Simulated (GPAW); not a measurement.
# XANES of YSe at the Y L₃ edge

YSe in the cubic space group Fm3̄m, a = 5.703 Å. The absorbing Y atom has six Se at 2.85 Å as nearest neighbours. The Y L₃ edge was computed with LDA in GPAW, from dipole transitions into the empty bands. One of the 12 atoms of the repeated cell carries a core hole, and the excited electron sits in the lowest empty state. The lines are broadened by a Gaussian of 1.5 eV full width that widens to 3.5 eV at 25 eV.

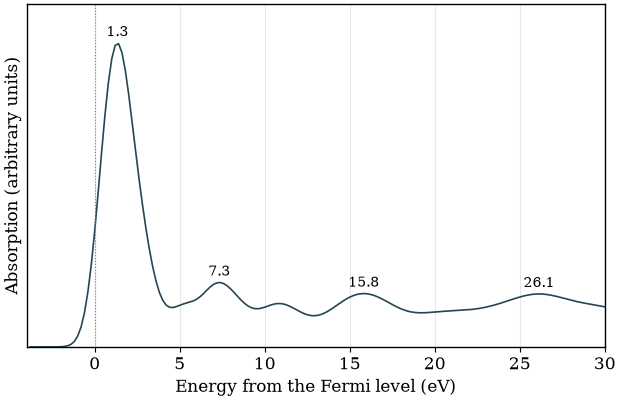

## Exercises

1. At what energy does the absorption peak in the range shown?
2. Which states does this edge probe?
3. Where does the second highest maximum lie, and how high is it beside the highest?

## Answers

1. 1.3 eV above the Fermi level.
2. An L₃ edge shows transitions from the 2p level into empty d and, weakly, s states on the absorbing atom.
3. At 7.3 eV, with 21 % of the height.

Only the L₃ part is shown: the L₂ edge isn't added. With holes 7.0 Å apart the shape may not be converged with the size of the cell.

Measured cost of the runs behind these results (GPAW, LDA, YSe, cutoff 430 eV), all on 4 MPI ranks of Arm Neoverse V2, shared host:

| run | atoms | k-mesh | spectrum's k-mesh | empty bands | core hole | wall time |
| --- | --- | --- | --- | --- | --- | --- |
| SCF | 2 | 8×8×8 | – | – | – | 4.3 s |
| core-level spectrum | 12 | 4×4×4 | 5×4×5 | 198 | XCH | 8.5 min |
